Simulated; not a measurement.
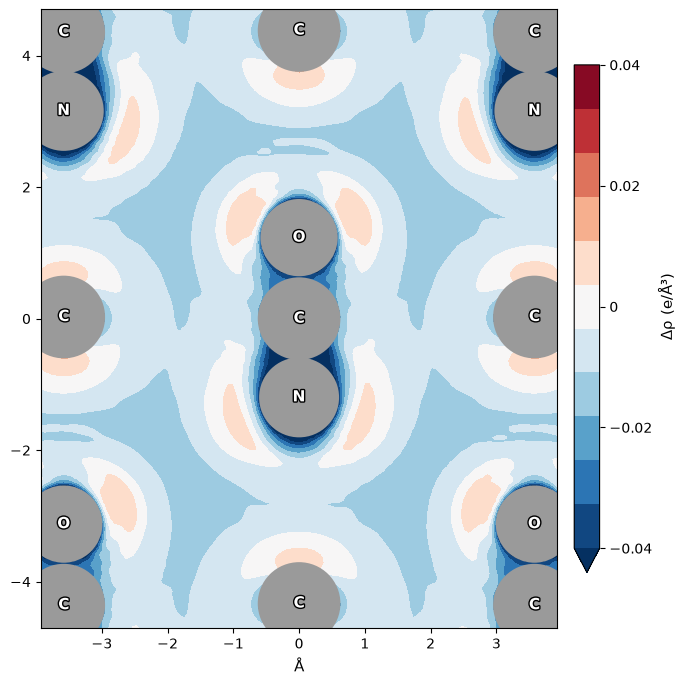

Figure 1: KCNO. Density of the crystal less the densities of its K sublattice and of the rest (C, N and O), each computed alone with the atoms in place (the rest with spin, the K sublattice without): a map on the (011̄) plane of the conventional cell, with grey discs over the atomic cores. Cores are masked to 1.0 Å (K), 0.6 Å (C), 0.6 Å (N) and 0.6 Å (O).

Space group Ima2; not relaxed (largest force 0.4 eV/Å). The cell comes from a database of computed structures, not from a measurement.

Level of theory: DFT PBE, scalar-relativistic, plane waves, PAW.

Core electrons are frozen (PAW), so the fields are smoothed inside the atomic spheres.

Question: What does the difference density show?

Answer: Over the whole cell, outside the masked cores, the largest gain lies at the edge of the masked cores of N and O, and the largest loss lies in the shortest C–N contact, between the masked cores. About 0.5 e is rearranged for each K atom. By Bader's partition K carries +0.87 e, so it gives electrons to the rest.

Question: What is E(crystal) − E(K sublattice) − E(rest) for each K atom?

Answer: E(crystal) − E(K sublattice) − E(rest) is −5.2 eV for each K atom (negative: bound). The references are the frozen sublattices, not the elements, so this isn't a formation energy. A moment in a sublattice run without spin would make it less negative.

Run times: 3 timed runs behind this (inputs of 2 to 8 atoms) needed 5.5 to 55 s of wall time each, on 2 threads of Arm Neoverse V2. Launch command: `dft run input.yaml --threads 2 --pin off --max-ram 4096MiB --backend cpu --events-out ev --progress --plain --runs-dir out`. The hosts were shared, so the times are rough. The program was a development build.
